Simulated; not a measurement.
# Unstable phonons of CdS

CdS (space group Fm3̄m, No. 225), with a = 5.340 Å. The plot shows phonons computed with LDA by linear response on a 4 × 4 × 4 mesh of wavevectors (a plane-wave cutoff of 420 eV and 16 × 16 × 16 k-points), at the computed lattice constants.

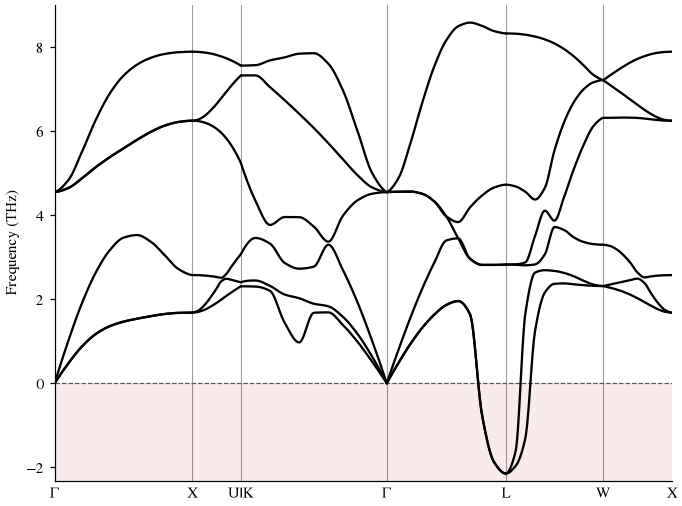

What lies below zero in the plot are imaginary frequencies. Two branches dip below zero; the softest mode has 2.15i THz, at L. In the harmonic approximation the energy therefore falls when the atoms are displaced along that mode, so this structure of CdS isn't a minimum of the energy with LDA. In it S has 100 % of the kinetic energy. Vibrations at finite temperature, which this calculation leaves out, can still hold such a structure together.

This is not the usual form of CdS, which has the space group P6₃mc.

The run (DFPT phonons, LDA, CdS, 2 atoms, k-mesh 16×16×16, cutoff 420 eV, q-mesh 4×4×4) took 7.8 min on 4 threads of Arm Neoverse V2, shared host.
